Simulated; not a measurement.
## Charge state +2 of Si_Zn in ZnS (F-43m)

Aim: the structure, spin and electronic states of Si_Zn in ZnS (F-43m) with charge +2. The model is a cell of 54 host atoms with 1 Zn taken out and 1 Si put in.

Calculated with an electronic-structure code; plane-wave PAW DFT, r2SCAN; relaxation and single points of a defect supercell at fixed charge in a uniform background.

**1. The starting structure**

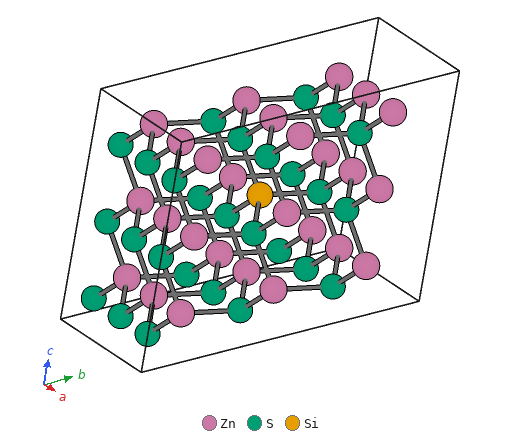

Start, viewed slightly off an axis; zinc pink, sulfur teal, silicon orange.

The cell holds 54 atoms: 26 Zn, 27 S and 1 Si. Cell: a = 11.435 Å, b = 11.435 Å, c = 11.435 Å, α = 60.0°, β = 60.0°, γ = 60.0°. It derives from ZnS (space group F-43m). Nearest the centre at fractional (0.667, 0.333, 0.667): Si47 at 0.00 Å, S22 at 2.33 Å, S40 at 2.33 Å, S24 at 2.33 Å, S28 at 2.33 Å, Zn11 at 3.81 Å, Zn51 at 3.81 Å, Zn43 at 3.81 Å. The cell carries charge +2.

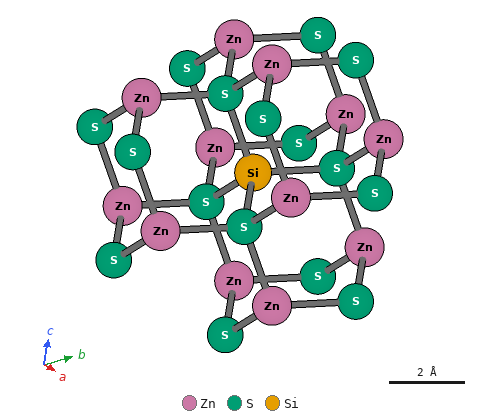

The atoms within 5 Å of the centre.

Structure file:

```xyz
54
Lattice="0.0000 8.0855 8.0855 8.0855 0.0000 8.0855 8.0855 8.0855 0.0000" Properties=species:S:1:pos:R:3 pbc="T T T"
Zn    0.0000    0.0000    0.0000
S     4.0427    4.0427    4.0427
Zn    2.6952    2.6952    0.0000
S     6.7379    6.7379    4.0427
Zn    5.3903    5.3903    0.0000
S     9.4331    9.4331    4.0427
Zn    2.6952    0.0000    2.6952
S     6.7379    4.0427    6.7379
Zn    5.3903    2.6952    2.6952
S     9.4331    6.7379    6.7379
Zn    8.0855    5.3903    2.6952
S    12.1282    9.4331    6.7379
Zn    5.3903    0.0000    5.3903
S     9.4331    4.0427    9.4331
Zn    8.0855    2.6952    5.3903
S    12.1282    6.7379    9.4331
Zn   10.7806    5.3903    5.3903
S    14.8234    9.4331    9.4331
Zn    0.0000    2.6952    2.6952
S     4.0427    6.7379    6.7379
Zn    2.6952    5.3903    2.6952
S     6.7379    9.4331    6.7379
Zn    5.3903    8.0855    2.6952
S     9.4331   12.1282    6.7379
Zn    2.6952    2.6952    5.3903
S     6.7379    6.7379    9.4331
Zn    5.3903    5.3903    5.3903
S     9.4331    9.4331    9.4331
Zn    8.0855    8.0855    5.3903
S    12.1282   12.1282    9.4331
Zn    5.3903    2.6952    8.0855
S     9.4331    6.7379   12.1282
Zn    8.0855    5.3903    8.0855
S    12.1282    9.4331   12.1282
Zn   10.7806    8.0855    8.0855
S    14.8234   12.1282   12.1282
Zn    0.0000    5.3903    5.3903
S     4.0427    9.4331    9.4331
Zn    2.6952    8.0855    5.3903
S     6.7379   12.1282    9.4331
Zn    5.3903   10.7806    5.3903
S     9.4331   14.8234    9.4331
Zn    2.6952    5.3903    8.0855
S     6.7379    9.4331   12.1282
Zn    5.3903    8.0855    8.0855
S     9.4331   12.1282   12.1282
Si    8.0855   10.7806    8.0855
S    12.1282   14.8234   12.1282
Zn    5.3903    5.3903   10.7806
S     9.4331    9.4331   14.8234
Zn    8.0855    8.0855   10.7806
S    12.1282   12.1282   14.8234
Zn   10.7806   10.7806   10.7806
S    14.8234   14.8234   14.8234
```

Screening for the image-charge correction: ε∞ = 6.09, ε0 = 9.21, computed on the host (DFPT, PBEsol, on the r2SCAN cell), and a cell off the functional's own equilibrium shifts the ionic part.

The cell's shortest repeat is 11.4 Å.

**2. Geometry, r2SCAN**

Each atom starts 0.05 Å or so off its site in a random direction: a symmetric start keeps its symmetry, and would miss off-centre moves and Jahn–Teller distortions. Forces are taken at one point at (¼, ¼, ¼). The cell holds 2 electrons fewer than the neutral one, with a uniform background that keeps it neutral on the whole.

Input file qp2.relax/input.yaml:

```yaml
crystal:
  lattice:
    - [0.0, 2.69516123, 2.69516123]
    - [2.69516123, 0.0, 2.69516123]
    - [2.69516123, 2.69516123, 0.0]
  atoms:
    - { symbol: Zn, position: [0.0, 0.0, 0.0] }
    - { symbol: S, position: [0.75, 0.75, 0.75] }
  supercell: [3, 3, 3]
  defects: [{ substitution: { at: 46, symbol: Si } }]
total_charge: 2
basis:
  ecutwfc: 500
  xc_grid: 2
hamiltonian:
  xc: r2scan
  pseudopotentials: { kind: paw, paw: { folder: soft_1 } }
kpoints:
  mp_grid: { grid: [1, 1, 1], shift: [0.25, 0.25, 0.25] }
scf:
  occupations: { method: fixed }
  max_iter: 80
output:
  forces: true
  charged_corrections: { epsilon: 6.09, static_epsilon: 9.21 }
relax:
  f_tol: 0.02
  max_steps: 80
  random_displacement: { amplitude: 0.05, seed: 5901 }
checkpoint:
  write: "../qp2.relax.run"
  compress: false
  write_wavefunctions: true
  write_every: 100000
```

On the command line:

```console
$ dft run input.yaml --threads 4 --pin off --max-ram 15073MiB --backend cpu --events-out ev --progress --plain --runs-dir out
```

Numbers of over 12 decimals in the logs are rounded to 6 here.

The log of the run:

```text
[... repeated set-up lines and file paths are left out, and long positions are rounded to six places ...]
Engine: dft, x86_64-unknown-linux-gnu
Pseudopotentials: kind: paw
Pseudopotential: Zn, paw, valence charge 12, recommended cutoff 500 eV (meta_gga), soft_1/Zn.paw
Pseudopotential: S, paw, valence charge 6, recommended cutoff 500 eV (meta_gga), soft_1/S.paw
Pseudopotential: Si, paw, valence charge 4, recommended cutoff 500 eV (meta_gga), soft_1/Si.paw
Functional definition: r2SCAN
  parameter k0 = 0.174
  parameter k1 = 0.065
  parameter a1 = 4.9479
  exchange = r2scan_x(k0 = k0, k1 = k1, a1 = a1)
  correlation = r2scan_c
Crystal: 54 atoms, lattice volume = 1057.178 Å³
Basis set: ecut = 500 eV, 26813 PW (Γ), exchange–correlation on 180×180×180 points (8 copies of the dense FFT grid, shifted against one another)
Bands: 292, of which v1, the nominal top of the filled ones, is band 238 counted from 1 (237 counted from 0)
Symmetry: 1 space group operations
k-points: 1
Non-local potential: Zn, projectors of the file, l = 0: 2, l = 1: 2, l = 2: 3, l = 3: 1
Non-local potential: S, projectors of the file, l = 0: 2, l = 1: 2, l = 2: 1
Non-local potential: Si, projectors of the file, l = 0: 2, l = 1: 2, l = 2: 1
PAW form: soft (Blöchl's): semilocal exchange-correlation on the pseudo side does not see the compensation charge
PAW frozen core: Zn, regenerated for the run's functional (the file was generated under x = pbe(κ = 0.804, μ = 0.219515), c = pbe(β = 0.066725))
PAW frozen core: S, regenerated for the run's functional (the file was generated under x = pbe(κ = 0.804, μ = 0.219515), c = pbe(β = 0.066725))
PAW frozen core: Si, regenerated for the run's functional (the file was generated under x = pbe(κ = 0.804, μ = 0.219515), c = pbe(β = 0.066725))
PAW one-centre angular grid: Zn, 590 points (default); XC on 160 Gauss nodes
PAW one-centre angular grid: S, 302 points (default); XC on 160 Gauss nodes
PAW one-centre angular grid: Si, 302 points (default); XC on 160 Gauss nodes
Initial density: superposition of atomic densities (chi_scale 0.1, normalization cell, long waves kept (reshape's long-wave potential 0.12 eV rms))
Initial wavefunctions: pseudopotential atomic-orbital guess
Functional: x = r2scan, c = r2scan; τ floored in thin density (d = 2e-4 eV/Å³)
SCF iter   1: F=—  HF=-111632.262601 eV  |F-HF|=—  |Δ(HF+E_count)|=         —  Δρ=7.10e-2  dr2=3.54e1  dr2_τ=4.01e-1  ethr=3.10e-3  ⟨swp⟩=5.0  Hψ=1068  notcnv=0  defer=49
preconditioner: auto → Resta (q_TF=auto, 2.389 Å⁻¹)  ε∞=5.2  [insulator: Δε(μ)=3.067 eV  Ē_g=12.163 eV  n_scr=258 (ndim 8)  ℏωp=24.9 eV  f_vac=0.000  ε∞_Penn≈5.2]
SCF iter   2: F=—  HF=-111625.260888 eV  |F-HF|=—  |Δ(HF+E_count)|=    7.00e0  Δρ=1.95e-2  dr2=5.23e0  dr2_τ=7.14e-2  ethr=3.10e-3  ⟨swp⟩=3.0  Hψ=538  notcnv=0  defer=49
SCF iter   3: F=—  HF=-111624.716807 eV  |F-HF|=—  |Δ(HF+E_count)|=   5.44e-1  Δρ=1.46e-2  dr2=2.08e0  dr2_τ=1.80e-2  ethr=1.10e-3  ⟨swp⟩=3.0  Hψ=534  notcnv=0  defer=52
SCF iter   4: F=—  HF=-111624.571394 eV  |F-HF|=—  |Δ(HF+E_count)|=   1.45e-1  Δρ=5.69e-3  dr2=2.44e-1  dr2_τ=2.30e-3  ethr=4.36e-4  ⟨swp⟩=3.0  Hψ=460  notcnv=0  defer=52
SCF iter   5: F=—  HF=-111624.616764 eV  |F-HF|=—  |Δ(HF+E_count)|=   4.54e-2  Δρ=1.84e-3  dr2=2.23e-2  dr2_τ=4.50e-4  ethr=5.13e-5  ⟨swp⟩=3.0  Hψ=559  notcnv=0  defer=52
SCF iter   6: F=—  HF=-111624.616250 eV  |F-HF|=—  |Δ(HF+E_count)|=   5.15e-4  Δρ=7.85e-4  dr2=4.18e-3  dr2_τ=3.71e-5  ethr=4.69e-6  ⟨swp⟩=2.0  Hψ=455  notcnv=0  defer=52
SCF iter   7: F=—  HF=-111624.617427 eV  |F-HF|=—  |Δ(HF+E_count)|=   1.18e-3  Δρ=4.46e-4  dr2=1.35e-3  dr2_τ=1.56e-5  ethr=8.78e-7  ⟨swp⟩=2.0  Hψ=456  notcnv=0  defer=52
SCF iter   8: F=—  HF=-111624.617128 eV  |F-HF|=—  |Δ(HF+E_count)|=   2.99e-4  Δρ=7.44e-5  dr2=4.39e-5  dr2_τ=6.77e-7  ethr=2.83e-7  ⟨swp⟩=2.0  Hψ=455  notcnv=0  defer=52
SCF iter   9: F=-111624.617167 eV  HF=-111624.617169 eV  |F-HF|=2.19e-6  |Δ(HF+E_count)|=   4.06e-5  Δρ=1.93e-5  dr2=3.80e-6  dr2_τ=1.17e-7  ethr=2.10e-9  ⟨swp⟩=5.0  Hψ=1198  notcnv=0
SCF 1 converged in 9 iterations: F = -111624.617167 eV  dr2 = 3.80e-6
  greatest PAW one-centre occupation: 0.984 electrons in one spin orbital (limit 2), on the Zn atom at site 34 (counted from 0), in its partial waves of l = 2
relax step   1: F+E_penalty+E_count = -111624.61716678 eV  Δ(F+E_penalty+E_count) = +0.000e0 eV  max|allowed force component| = 1.705e0 eV/Å  Δτ_max = 0.0000 Å  (9 SCF iters, dr2 threshold 1.00e-5 eV, accepted)
[... the SCF cycles and remarks between the steps are left out from here to the last step ...]
relax step   2: F+E_penalty+E_count = -111625.79802640 eV  Δ(F+E_penalty+E_count) = -1.181e0 eV  max|allowed force component| = 9.453e-1 eV/Å  Δτ_max = 0.1069 Å  (6 SCF iters, dr2 threshold 1.00e-4 eV, accepted)
relax step   3: F+E_penalty+E_count = -111626.21069946 eV  Δ(F+E_penalty+E_count) = -4.127e-1 eV  max|allowed force component| = 1.554e-1 eV/Å  Δτ_max = 0.1335 Å  (7 SCF iters, dr2 threshold 5.59e-5 eV, accepted)
relax step   4: F+E_penalty+E_count = -111626.23882421 eV  Δ(F+E_penalty+E_count) = -2.812e-2 eV  max|allowed force component| = 1.206e-1 eV/Å  Δτ_max = 0.0516 Å  (8 SCF iters, dr2 threshold 1.51e-6 eV, accepted)
relax step   5: F+E_penalty+E_count = -111626.25128748 eV  Δ(F+E_penalty+E_count) = -1.246e-2 eV  max|allowed force component| = 8.500e-3 eV/Å  Δτ_max = 0.0184 Å  (7 SCF iters, dr2 threshold 9.09e-7 eV, accepted)
iter 1 solved again at ethr=4.08e-11 eV; its pass at ethr=3.10e-3 eV (dr2=1.94e-7 eV) is discarded
SCF iter   1: F=—  HF=-111626.251288 eV  |F-HF|=—  |Δ(HF+E_count)|=         —  Δρ=4.59e-6  dr2=1.94e-7  dr2_τ=6.69e-9  ethr=4.08e-11  ⟨swp⟩=1.0  Hψ=739  notcnv=0  defer=49
SCF iter   2: F=-111626.251288 eV  HF=-111626.251288 eV  |F-HF|=6.80e-9  |Δ(HF+E_count)|=   1.02e-8  Δρ=2.22e-6  dr2=6.40e-8  dr2_τ=8.41e-10  ethr=2.10e-11  ⟨swp⟩=3.0  Hψ=988  notcnv=0
SCF 6 converged in 2 iterations: F = -111626.251288 eV  dr2 = 6.40e-8
relax step   6: F+E_penalty+E_count = -111626.25128758 eV  Δ(F+E_penalty+E_count) = -9.703e-8 eV  max|allowed force component| = 8.491e-3 eV/Å  Δτ_max = 0.0000 Å  (2 SCF iters, accepted)
NSCF: frozen V_eff on 1 k-points
the band table was solved once a step of the walk had ended and its energy, with any forces and stress, was formed, with the checks that follow a solve (1335 applications of the Hamiltonian). They found nothing against the state; [...]
iter 1 solved again at ethr=1.34e-11 eV; its pass at ethr=3.10e-3 eV (dr2=6.39e-8 eV) is discarded
SCF iter   1: F=—  HF=-111626.251288 eV  |F-HF|=—  |Δ(HF+E_count)|=         —  Δρ=2.22e-6  dr2=6.40e-8  dr2_τ=8.42e-10  ethr=1.34e-11  ⟨swp⟩=1.0  Hψ=811  notcnv=0
SCF iter   2: F=-111626.251288 eV  HF=-111626.251288 eV  |F-HF|=2.05e-9  |Δ(HF+E_count)|=   4.55e-9  Δρ=1.29e-6  dr2=2.98e-8  dr2_τ=2.63e-10  ethr=1.34e-11  ⟨swp⟩=4.0  Hψ=773  notcnv=0
SCF 7 converged in 2 iterations: F = -111626.251288 eV  dr2 = 2.98e-8
NSCF: frozen V_eff on 1 k-points
the band table was solved once a step of the walk had ended and its energy, with any forces and stress, was formed, with the checks that follow a solve (914 applications of the Hamiltonian). They found nothing against the state; [...]
SCF converged after 2 iterations
Free energy (F): -111626.251288 eV
Harris-Foulkes:  -111626.251288 eV  (|F-HF|=2.05e-9)
Internal energy: -111626.251288 eV  (E = F + TS)
E sigma→0 (E₀):  -111626.251288 eV
Fermi energy:    5.533431 eV
--- Per-component energies (eV) ---
  E_band       = -42.451816
  E_kinetic    = 6677.952560
  E_local      = -59748.172241  (includes V_loc(G=0)·N_el)
  E_nonlocal   = 22427.656260
  E_hartree    = 22899.837469
  E_xc         = -4121.529478
  E_vxc        = -3766.892767  (∫ρ·V_xc dr)
  E_paw        = -67000.114402  (= ΣΔE_a)
  E_vpaw       = -11614.646400  (= ΣTr[D̂ρ^β])
  E_aug_tail   = 0.001871  (compensation charges beyond the density's cutoff)
  E_vtau       = 181.973950  (kinetic-family band-sum trace: ∫τ·v_τ [+ j·A + Jᵃ·Aᵃ] dr)
  E_ewald      = -32754.095154
  E_core_change = -7.788173  (= ΣΔE_core)
  E_smearing   = -0.000000  (= −TS)
  E_closure    = 0.000000  (closes the sum)
  E_deformation_potential = 23.862096  (in the stress; not in F)
  Σ components = -111626.251288   (vs F -111626.251288, Δ=0.00e0)
--- Forces (eV/Å), atoms counted from 1 ---
  atom   1  Zn     0.00184070     0.00039204     0.00170675
  atom   2  S      0.00200405     0.00144717     0.00102861
  [... 8 atoms left out ...]
  atom  11  Zn     0.00327139     0.00252159     0.00219506
  [... 10 atoms left out ...]
  atom  22  S     -0.00173329     0.00067202    -0.00504442
  [... 1 atom left out ...]
  atom  24  S     -0.00688153    -0.00717154    -0.00501239
  atom  25  Zn    -0.00163706     0.00031820     0.00366041
  [... 2 atoms left out ...]
  atom  28  S     -0.00148707    -0.00763954    -0.00204270
  [... 6 atoms left out ...]
  atom  35  Zn    -0.00174966     0.00374577    -0.00345650
  [... 4 atoms left out ...]
  atom  40  S     -0.00297352    -0.00617574    -0.00601274
  [... 2 atoms left out ...]
  atom  43  Zn     0.00387808     0.00419941     0.00432734
  [... 3 atoms left out ...]
  atom  47  Si    -0.00236626     0.00134233    -0.00279713
  [... 5 atoms left out ...]
  atom  53  Zn     0.00484673     0.00661563     0.00447422
  [... 1 atom left out ...]
  max |Σ_I F_I| component: 5.34e-4 eV/Å
--- Charged-cell corrections in eV (Makov–Payne, q = +2.000 e, ε = 9.210) ---
  F (periodic)     = -111626.251288  (uncorrected; the corrections below are reported, never added to it)
  E_corr1          = +0.886569  (monopole, q²α_M/2εL)
  F Makov-Payne    = -111625.364719  (F + E_corr1; no measured alignment; for a localised charge, not one spread in a band: unchecked)
  no potential alignment in this run, which stands beside a crystal: run the host's input off dft write-host-input, and read the two finished runs by dft place-levels (neither reads a slab, a wire or a sheet, whose cell leaves a vacuum)
--- Band table (eV) ---
  k-point 0: bands = ["-9.0134", "-7.9211", "-7.7627", "-7.7620", [... 284 left out ...] "12.7120", "12.8235", "12.8423", "12.8432"]
--- Relaxed structure (6 steps of the walk, 6 accepted, 0 SCFs on fresh bases) ---
  F+E_penalty+E_count = -111626.25128758 eV   max|allowed force component| = 8.491e-3 eV/Å
  atoms:
    - { symbol: Zn, position: [0.002144, -0.002248, 0.001253] }
    - { symbol: S, position: [0.250770, 0.249143, 0.249852] }
    [... 8 atoms left out ...]
    - { symbol: Zn, position: [0.000590, 0.336846, 0.670522] }
    [... 10 atoms left out ...]
    - { symbol: S, position: [0.590345, 0.255761, 0.589392] }
    [... 1 atom left out ...]
    - { symbol: S, position: [0.590205, 0.255602, 0.898721] }
    - { symbol: Zn, position: [0.323963, 0.337285, -8.779658007096458e-5] }
    [... 2 atoms left out ...]
    - { symbol: S, position: [0.590214, 0.565010, 0.589256] }
    [... 6 atoms left out ...]
    - { symbol: Zn, position: [0.323978, 0.666369, 0.670914] }
    [... 4 atoms left out ...]
    - { symbol: S, position: [0.899700, 0.255633, 0.589297] }
    [... 2 atoms left out ...]
    - { symbol: Zn, position: [0.671450, 0.336814, -0.000570] }
    [... 3 atoms left out ...]
    - { symbol: Si, position: [0.667552, 0.332915, 0.666582] }
    [... 5 atoms left out ...]
    - { symbol: Zn, position: [0.671408, 0.665771, 0.670398] }
    [... 1 atom left out ...]
```

Run time: 2.9 min. Hardware: 4 threads of Intel Xeon Platinum 8259CL at 2.50GHz (Skylake/Cascade Lake), shared host; peak memory 2.9 GiB.

Step by step:

| step | energy less that of the first step (eV) | largest force component (eV/Å) |
| --- | --- | --- |
| 1 | 0.0000 | 1.7048 |
| 2 | -1.1809 | 0.9453 |
| 3 | -1.5935 | 0.1554 |
| 4 | -1.6217 | 0.1206 |
| 5 | -1.6341 | 0.0085 |
| 6 | -1.6341 | 0.0085 |

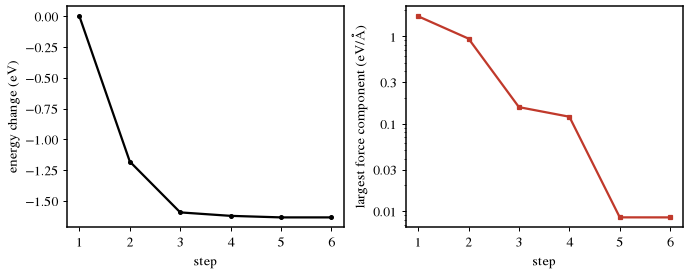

Energy and largest force along the relaxation.

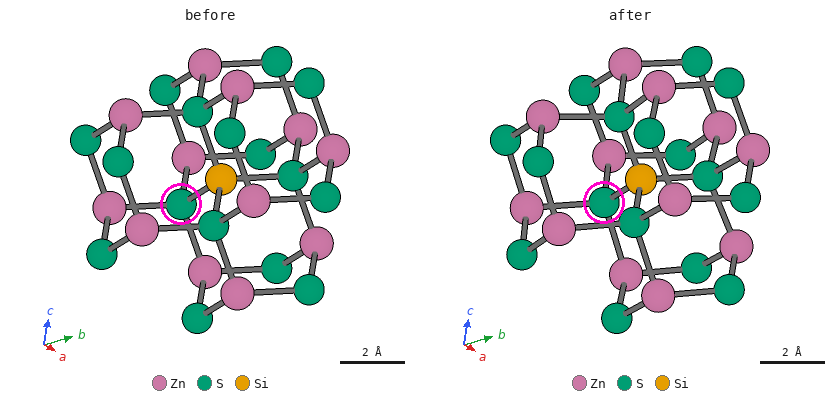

Before and after: the atoms that start within 5 Å of the centre. S22, which moves most, is ringed if it is among them.

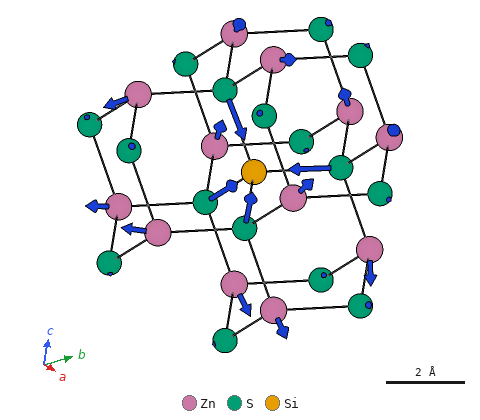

Displacements in the relaxation from the typed sites near the centre, exaggerated, the mean shift taken out; the longest in the cell stands for 0.18 Å.

The atoms that moved most (Å, from the sites as typed, ahead of the random displacement, the mean shift of all atoms taken out):

| atom | dx | dy | dz | length |
| --- | --- | --- | --- | --- |
| S22 | 0.104 | 0.104 | 0.104 | 0.180 |
| S28 | -0.092 | 0.102 | -0.091 | 0.165 |
| S24 | -0.091 | -0.091 | 0.102 | 0.164 |
| S40 | 0.102 | -0.090 | -0.091 | 0.164 |
| Zn37 | -0.078 | 0.039 | -0.043 | 0.097 |
| Zn25 | 0.040 | -0.078 | -0.043 | 0.097 |
| Zn51 | -0.077 | -0.043 | 0.040 | 0.097 |
| Zn35 | 0.040 | -0.043 | -0.077 | 0.097 |

The largest force component ends at 0.0085 eV/Å, within the tolerance of 0.02 eV/Å. The energy fell by 1.63 eV, counted from the randomly displaced start.

Neighbours of Si47 at the end:

| atom | distance (Å) |
| --- | --- |
| S22 | 2.162 |
| S28 | 2.167 |
| S24 | 2.167 |
| S40 | 2.167 |
| Zn53 | 3.850 |
| Zn43 | 3.851 |
| Zn11 | 3.854 |
| Zn5 | 3.869 |
| Zn9 | 3.870 |
| Zn37 | 3.870 |
| Zn25 | 3.871 |
| Zn51 | 3.871 |
| Zn35 | 3.872 |
| Zn29 | 3.881 |
| Zn45 | 3.883 |
| Zn41 | 3.884 |

(Part 1 of 2 ends here.)

[Logs are printed without paths, hosts, clocks, repeated set-up lines and the standing remarks that a program may print on its own settings, such as how far it seeks lower states.]

[Hosts, paths, dates, database ids (printed as entryN), source tags and the programs' standing remarks are cut or masked in the printed files.]

[A defect's name tells the site on which it was built; relaxed atoms can leave that site.]

[For some hosts the program warned that the k-mesh of the response run may be too coarse for force constants and the static dielectric constant; such warnings are not shown here.]
